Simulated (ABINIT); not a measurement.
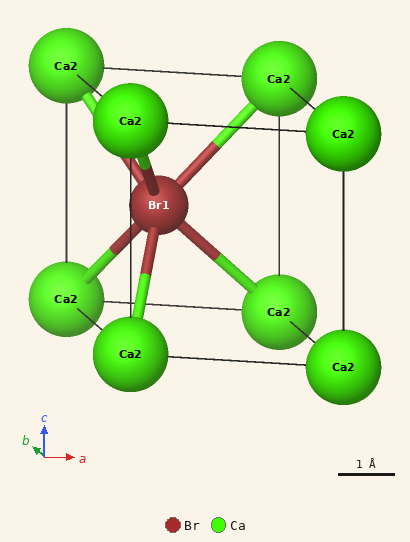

**Figure 1.** The input geometry (ball-and-stick view of the cell of the calculation, seen slightly off an axis; atoms are numbered from 1 in the order of the input). An atom can appear more than once, as a periodic image. Near neighbours in the periodic cell (some may lie outside the picture): Br has 6 Ca at 3.13 Å; Ca has 6 Br at 3.13 Å.

**Run report: CaBr, phonon calculation (part 1 of 2)**

- system: CaBr (2 atoms in the cell)
- method: Kohn-Sham DFT of a periodic cell, PBE with D3, PseudoDojo NC SR PBE v0.5 standard, no spin polarisation (ABINIT 10.8.3)

The structure derives from a Materials Project entry.

## The input
```
# Datasets
ndtset 2

# Pseudopotentials
pp_dirpath "./"
pseudos "Br.upf, Ca.upf"

# Structure
acell 3*1.0
rprim
     7.4020995256     0.0000000000     0.0000000000
    -3.7010497628     6.4104062305     0.0000000000
     0.0000000000     0.0000000000     8.2033653577
ntypat 2
znucl 35 20
natom 2
typat 1 2
xred
            1/3            2/3            1/2
            0.0            0.0            0.0

# Plane-wave basis
ecut 28.0

# k points
ngkpt 6 6 4
nshiftk 1
shiftk 0.0 0.0 0.5

# Exchange and correlation
ixc 11
vdw_xc 6

# Bands and occupations
nband 17
occopt 3
tsmear 0.05 eV

# SCF cycle
nstep 80

# Output
prteig 0
prtebands 0
prtwf 0
prtden 0
prtpot 0

# Dataset 1: ground state
kptopt1 1
tolvrs1 1.0e-15
prtwf1 1
tolwfr1 1.0e-14
nbdbuf1 4
nline1 6

# Dataset 2: response at q = 0 to atomic displacements
rfphon2 1
rfatpol2 1 2
rfdir2 1 1 1
getwfk2 1
kptopt2 2
nqpt2 1
qpt2 0.0 0.0 0.0
tolvrs2 1.0e-9
```

## File mrgddb.in
```
merged_DDB
CaBr
2
runo_DS1_DDB
runo_DS2_DDB
```

## File anaddb.abi
```
ddb_filepath "merged_DDB"
output_file "anaddb.abo"
outdata_prefix "ana"
asr 1
chneut 0
dipdip 0
dieflag 0
enunit 0
eivec 1
nph1l 1
qph1l 0.0 0.0 0.0 1.0
```

Run on 1 thread of Intel Xeon (Granite Rapids), 96 GiB of memory available, shared host.

Command:
```bash
abinit run.abi > log 2>&1
mrgddb < mrgddb.in > mrgddb.log 2>&1
anaddb anaddb.abi > anaddb.log 2>&1
```

## What the program printed
```
.Version 10.8.3 of ABINIT
 DATASET    1 : space group P-6 m 2 (#187); Bravais hP (primitive hexag.)
================================================================================
 Values of the parameters that define the memory need for DATASET  1.
     intxc =       0    ionmov =       0      iscf =       7    lmnmax =       6
     lnmax =       6     mgfft =      40  mpssoang =       3    mqgrid =    3001
     natom =       2  nloc_mem =       1    nspden =       1   nspinor =       1
    nsppol =       1      nsym =      12    n1xccc =    2501    ntypat =       2
    occopt =       3   xclevel =       2
       mpw =        2766          nfft =       51840          nkpt =          14
================================================================================
================================================================================

 DATASET    2 : space group P-6 m 2 (#187); Bravais hP (primitive hexag.)
================================================================================
 Values of the parameters that define the memory need for DATASET  2 (RF).
     intxc =       0      iscf =       7    lmnmax =       6     lnmax =       6
     mgfft =      40  mpssoang =       3    mqgrid =    3001     natom =       2
  nloc_mem =       1    nspden =       1   nspinor =       1    nsppol =       1
      nsym =      12    n1xccc =    2501    ntypat =       2    occopt =       3
   xclevel =       2
      nfft =       51840          nkpt =          72
================================================================================
================================================================================

--------------------------------------------------------------------------------
------------- Echo of variables that govern the present computation ------------
--------------------------------------------------------------------------------
 -outvars: echo values of preprocessed input variables --------
            acell      1.0000000000E+00  1.0000000000E+00  1.0000000000E+00 Bohr
              amu      7.99040000E+01  4.00780000E+01
             ecut      2.80000000E+01 Hartree
           getwfk1          0
           getwfk2          1
              ixc          11
           jdtset        1    2
                       outvar_i_n : Printing only first  50 k-points.
           kptopt1          1
           kptopt2          2
         kptrlatt        6    0    0      0    6    0      0    0    4
          kptrlen      3.28134614E+01
            natom           2
            nband1         17
            nband2         17
           nbdbuf1          4
           nbdbuf2          2
           ndtset           2
            ngfft          36      36      40
             nkpt1         14
             nkpt2         72
            nline1          6
            nline2          4
             nqpt1          0
             nqpt2          1
            nstep          80
             nsym          12
           ntypat           2
                       prtocc : prtvol=0, do not print more k-points.
           occopt           3
        optdriver1          0
        optdriver2          1
           prtden           0
        prtebands           0
           prteig           0
            prtwf1          1
            prtwf2          0
           rfphon1          0
           rfphon2          1
            rprim      7.4020995256E+00  0.0000000000E+00  0.0000000000E+00
                      -3.7010497628E+00  6.4104062305E+00  0.0000000000E+00
                       0.0000000000E+00  0.0000000000E+00  8.2033653577E+00
           shiftk      0.00000000E+00  0.00000000E+00  5.00000000E-01
          spgroup         187
           tolvrs1     1.00000000E-15
           tolvrs2     1.00000000E-09
           tolwfr1     1.00000000E-14
           tolwfr2     0.00000000E+00
           tsmear      1.83746611E-03 Hartree
            typat      1  2
           vdw_xc           6
                       outvars : Printing only first  50 k-points.
           xangst      8.4188452313E-17  2.2614939250E+00  2.1705169985E+00
                       0.0000000000E+00  0.0000000000E+00  0.0000000000E+00
            xcart      1.5909311784E-16  4.2736041537E+00  4.1016826788E+00
                       0.0000000000E+00  0.0000000000E+00  0.0000000000E+00
             xred      3.3333333333E-01  6.6666666667E-01  5.0000000000E-01
                       0.0000000000E+00  0.0000000000E+00  0.0000000000E+00
            znucl       35.00000   20.00000

================================================================================

 chkinp: Checking input parameters for consistency, jdtset=   1.

 chkinp: Checking input parameters for consistency, jdtset=   2.

================================================================================
== DATASET  1 ==================================================================

--- !DatasetInfo
iteration_state: {dtset: 1, }
dimensions: {natom: 2, nkpt: 14, mband: 17, nsppol: 1, nspinor: 1, nspden: 1, mpw: 2766, }
cutoff_energies: {ecut:  28.0, pawecutdg:  -1.0, }
electrons: {nelect:   1.70000000E+01, charge:   0.00000000E+00, occopt:   3.00000000E+00, tsmear:   1.83746611E-03, }
meta: {optdriver: 0, ionmov: 0, optcell: 0, iscf: 7, paral_kgb: 0, }
...

 Exchange-correlation functional for the present dataset will be:
  GGA: Perdew-Burke-Ernzerhof functional - ixc=11
  J.P.Perdew, K.Burke, M.Ernzerhof, PRL 77, 3865 (1996)

 Real(R)+Recip(G) space primitive vectors, cartesian coordinates (Bohr,Bohr^-1):
 R(1)=  7.4020995  0.0000000  0.0000000  G(1)=  0.1350968  0.0779982  0.0000000
 R(2)= -3.7010498  6.4104062  0.0000000  G(2)=  0.0000000  0.1559964  0.0000000
 R(3)=  0.0000000  0.0000000  8.2033654  G(3)=  0.0000000  0.0000000  0.1219012
 Unit cell volume ucvol=  3.8925350E+02 bohr^3
 Angles (23,13,12)=  9.00000000E+01  9.00000000E+01  1.20000000E+02 degrees

 getcut: wavevector=  0.0000  0.0000  0.0000  ngfft=  36  36  40
         ecut(hartree)=     28.000   => boxcut(ratio)=   2.04175

--- Pseudopotential description ------------------------------------------------
- pspini: atom type   1  psp file is ./Br.upf
  35.00000   7.00000  171031                  znucl, zion, pspdat
12 -101130 2 -1 1098                          pspcod,pspxc,lmax,lloc,mmax
     nproj     2     2     2

- pspini: atom type   2  psp file is ./Ca.upf
  20.00000  10.00000  171031                  znucl, zion, pspdat
12 -101130 2 -1 1766                          pspcod,pspxc,lmax,lloc,mmax
     nproj     2     2     2

   4.07716267E+02                                ecore*ucvol(ha*bohr**3)
--------------------------------------------------------------------------------

================================================================================

--- !BeginCycle
iteration_state: {dtset: 1, }
solver: {iscf: 7, nstep: 80, nline: 6, wfoptalg: 0, }
tolerances: {tolwfr: 1.00E-14, tolvrs: 1.00E-15, }
...

     iter   Etot(hartree)      deltaE(h)  residm     vres2
 ETOT  1  -54.531000405232    -5.453E+01 1.614E-02 1.033E+01
 ETOT  2  -54.550523450296    -1.952E-02 3.924E-06 4.000E-01
 ETOT  3  -54.550552938160    -2.949E-05 8.757E-07 7.822E-02
 ETOT  4  -54.550562605995    -9.668E-06 2.614E-07 2.541E-03
 ETOT  5  -54.550562864215    -2.582E-07 1.149E-08 2.415E-04
 ETOT  6  -54.550562885288    -2.107E-08 1.525E-09 7.327E-06
 ETOT  7  -54.550562886089    -8.011E-10 5.047E-11 2.219E-07
 ETOT  8  -54.550562886127    -3.830E-11 1.546E-12 1.363E-08
 ETOT  9  -54.550562886128    -7.958E-13 5.510E-14 6.151E-10
 ETOT 10  -54.550562886129    -6.608E-13 9.375E-15 1.225E-11
 ETOT 11  -54.550562886127     1.350E-12 9.923E-15 6.061E-13
 ETOT 12  -54.550562886128    -6.324E-13 9.663E-15 3.732E-14
 ETOT 13  -54.550562886128    -4.334E-13 9.675E-15 7.748E-16

 At SCF step   13  max residual=  9.68E-15 < tolwfr=  1.00E-14 AND vres2   =  7.75E-16 < tolvrs=  1.00E-15 =>converged.

 Cartesian components of stress tensor (hartree/bohr^3)
  sigma(1 1)=  4.31951741E-05  sigma(3 2)=  0.00000000E+00
  sigma(2 2)=  4.31951741E-05  sigma(3 1)=  0.00000000E+00
  sigma(3 3)=  2.70454711E-05  sigma(2 1)=  0.00000000E+00

--- !ResultsGS
iteration_state: {dtset: 1, }
comment   : Summary of ground state results
lattice_vectors:
- [  7.4020995,   0.0000000,   0.0000000, ]
- [ -3.7010498,   6.4104062,   0.0000000, ]
- [  0.0000000,   0.0000000,   8.2033654, ]
lattice_lengths: [   7.40210,    7.40210,    8.20337, ]
lattice_angles: [ 90.000,  90.000, 120.000, ] # degrees, (23, 13, 12)
lattice_volume:   3.8925350E+02
convergence: {deltae: -4.334E-13, res2:  7.748E-16, residm:  9.675E-15, diffor: null, }
etotal    :  -5.45505629E+01
entropy   :   0.00000000E+00
fermie    :   2.32375819E-01
cartesian_stress_tensor: # hartree/bohr^3
- [  4.31951741E-05,   0.00000000E+00,   0.00000000E+00, ]
- [  0.00000000E+00,   4.31951741E-05,   0.00000000E+00, ]
- [  0.00000000E+00,   0.00000000E+00,   2.70454711E-05, ]
pressure_GPa:  -1.1125E+00
xred      :
- [  3.3333E-01,   6.6667E-01,   5.0000E-01, Br]
- [  0.0000E+00,   0.0000E+00,   0.0000E+00, Ca]
cartesian_forces: # hartree/bohr
- [  7.16167793E-29,  -4.13479668E-29,  -0.00000000E+00, ]
- [ -7.16167793E-29,   4.13479668E-29,  -0.00000000E+00, ]
force_length_stats: {min:   8.26959337E-29, max:   8.26959337E-29, mean:   8.26959337E-29, }
...

 Integrated electronic density in atomic spheres:
 ------------------------------------------------
 Atom  Sphere_radius  Integrated_density
    1        2.00000          4.21217714
    2        2.00000          7.60298456
================================================================================

 ----iterations are completed or convergence reached----

 Mean square residual over all n,k,spin=   40.610E-16; max=  96.750E-16
 reduced coordinates (array xred) for    2 atoms
       0.333333333333      0.666666666667      0.500000000000
       0.000000000000      0.000000000000      0.000000000000
 rms dE/dt=  6.2192E-28; max dE/dt=  1.0771E-27; dE/dt below (all hartree)
    1       0.000000000000     -0.000000000000      0.000000000000
    2       0.000000000000     -0.000000000000      0.000000000000

 cartesian coordinates (angstrom) at end:
    1      0.00000000000000     2.26149392500658     2.17051699853048
    2      0.00000000000000     0.00000000000000     0.00000000000000

 cartesian forces (hartree/bohr) at end:
    1      0.00000000000000    -0.00000000000000    -0.00000000000000
    2     -0.00000000000000     0.00000000000000    -0.00000000000000
 frms,max,avg= 4.7744520E-29 7.1616779E-29   0.000E+00  0.000E+00  0.000E+00 h/b

 cartesian forces (eV/Angstrom) at end:
    1      0.00000000000000    -0.00000000000000    -0.00000000000000
    2     -0.00000000000000     0.00000000000000    -0.00000000000000
 frms,max,avg= 2.4551219E-27 3.6826829E-27   0.000E+00  0.000E+00  0.000E+00 e/A
 length scales=  1.000000000000  1.000000000000  1.000000000000 bohr
              =  0.529177210544  0.529177210544  0.529177210544 angstroms
 Fermi (or HOMO) energy (hartree) =   0.23238   Average Vxc (hartree)=  -0.32854
 Eigenvalues (hartree) for nkpt=  14  k points:
 kpt#   1, nband= 17, wtk=  0.01389, kpt=  0.0000  0.0000  0.1250 (reduced coord)
  -1.32658   -0.63072   -0.62619   -0.62619   -0.41443    0.01615    0.06418    0.06418
   0.18215    0.25729    0.30897    0.30897    0.33947    0.33947    0.45408    0.47919
   0.47919
      occupation numbers for kpt#   1
   2.00000    2.00000    2.00000    2.00000    2.00000    2.00000    2.00000    2.00000
   2.00000    0.00000    0.00000    0.00000    0.00000    0.00000    0.00000    0.00000
   0.00000
 prteigrs : prtvol=0 or 1, do not print more k-points.

--- !EnergyTerms
iteration_state     : {dtset: 1, }
comment             : Components of total free energy in Hartree
kinetic             :  1.77417249947872E+01
hartree             :  1.06053956611865E+01
xc                  : -1.25510293944752E+01
Ewald energy        : -3.61833927940281E+01
psp_core            :  1.04743121691321E+00
local_psp           : -4.06183191268138E+01
non_local_psp       :  5.42231309831597E+00
VdWaals_dft_d       : -1.38257014855531E-02
internal            : -5.45497020455998E+01
'-kT*entropy'       : -8.60840528710178E-04
total_energy        : -5.45505628861285E+01
total_energy_eV     : -1.48439643663012E+03
band_energy         : -6.88763314673991E+00
...

 Cartesian components of stress tensor (hartree/bohr^3)
  sigma(1 1)=  4.31951741E-05  sigma(3 2)=  0.00000000E+00
  sigma(2 2)=  4.31951741E-05  sigma(3 1)=  0.00000000E+00
  sigma(3 3)=  2.70454711E-05  sigma(2 1)=  0.00000000E+00

-Cartesian components of stress tensor (GPa)         [Pressure= -1.1125E+00 GPa]
- sigma(1 1)=  1.27084590E+00  sigma(3 2)=  0.00000000E+00
- sigma(2 2)=  1.27084590E+00  sigma(3 1)=  0.00000000E+00
- sigma(3 3)=  7.95705232E-01  sigma(2 1)=  0.00000000E+00

================================================================================
== DATASET  2 ==================================================================

--- !DatasetInfo
iteration_state: {dtset: 2, }
dimensions: {natom: 2, nkpt: 72, mband: 17, nsppol: 1, nspinor: 1, nspden: 1, mpw: 2766, }
cutoff_energies: {ecut:  28.0, pawecutdg:  -1.0, }
electrons: {nelect:   1.70000000E+01, charge:   0.00000000E+00, occopt:   3.00000000E+00, tsmear:   1.83746611E-03, }
meta: {optdriver: 1, rfphon: 1, }
...

 mkfilename : getwfk/=0, take file _WFK from output of DATASET   1.
```

The PBE+D3 phonon run behind this took 2 min (wall time) on one thread of Intel Xeon 6975P-C (Granite Rapids). The machine was shared, so the time is rough.
